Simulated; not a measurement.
# ZnAu: vibrational heat capacity

ZnAu (space group Pm3̄m, No. 221); a = 3.148 Å. The phonons behind the curve were computed with r²SCAN from force constants that density-functional perturbation theory gave on 4 × 4 × 4 wavevectors (a plane-wave cutoff of 500 eV and 16 × 16 × 16 k-points), at the computed lattice constants.

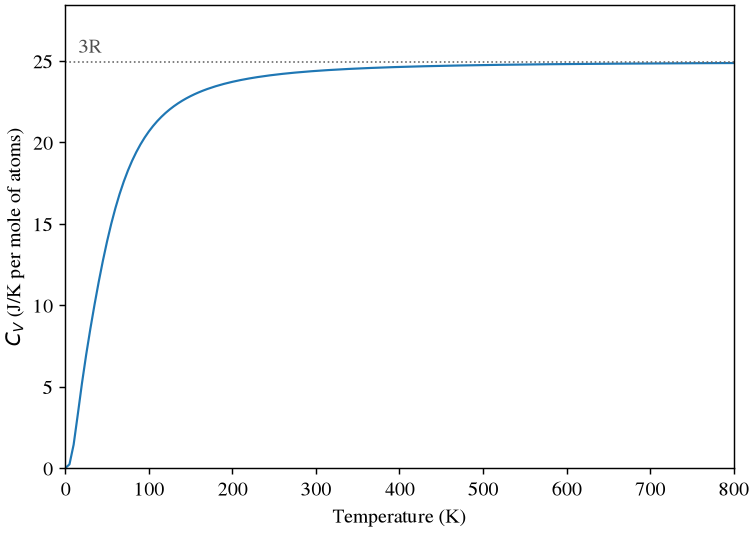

At 300 K the heat capacity is 24.4 J/K per mole of atoms, 98 % of the classical 3R = 24.9. It passes half of the classical value at 44 K. The highest phonon frequency is 170 cm⁻¹, which corresponds to 245 K: far below that temperature the stiffest modes are hardly excited. The calculation is harmonic and at constant volume, so a measured heat capacity at constant pressure lies somewhat higher at high temperature.

Cost of the run (DFPT phonons, r2SCAN, ZnAu, 2 atoms, k-mesh 16×16×16, cutoff 500 eV, q-mesh 4×4×4): 1.7 h of wall time on 4 threads of Intel Xeon at 2.50GHz (Skylake/Cascade Lake), shared host.
